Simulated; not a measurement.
# How the atoms sit in Sr₂GeN₂

Sr₂GeN₂ in the tetragonal space group P4₂/mbc; a = 11.684 Å and c = 5.324 Å. This is the relaxed structure, by PBEsol.

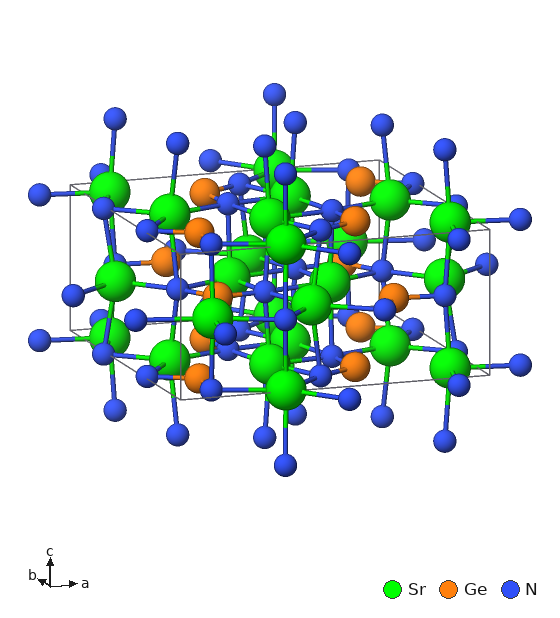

Thin lines mark the conventional cell. Atoms beyond the cell are drawn where they complete the neighbours of those inside.

**By how many N atoms is Sr surrounded, and in which shape?** Five N, at the corners of a distorted square pyramid, 2.53–2.76 Å away.

**How many N atoms surround each Ge, and how far away?** Two N, 1.86–1.88 Å away.

**And seen from N: to which atoms is it bound?** To one Ge and five Sr.

The structure is taken as given: this run doesn't tell whether it is the form that the compound takes at room conditions.

Cost of the run (cell relaxation, PBEsol, Sr2GeN2, 40 atoms, k-mesh 4×4×7, cutoff 420 eV): 17 min of wall time on 4 threads of Arm Neoverse V2, shared host.
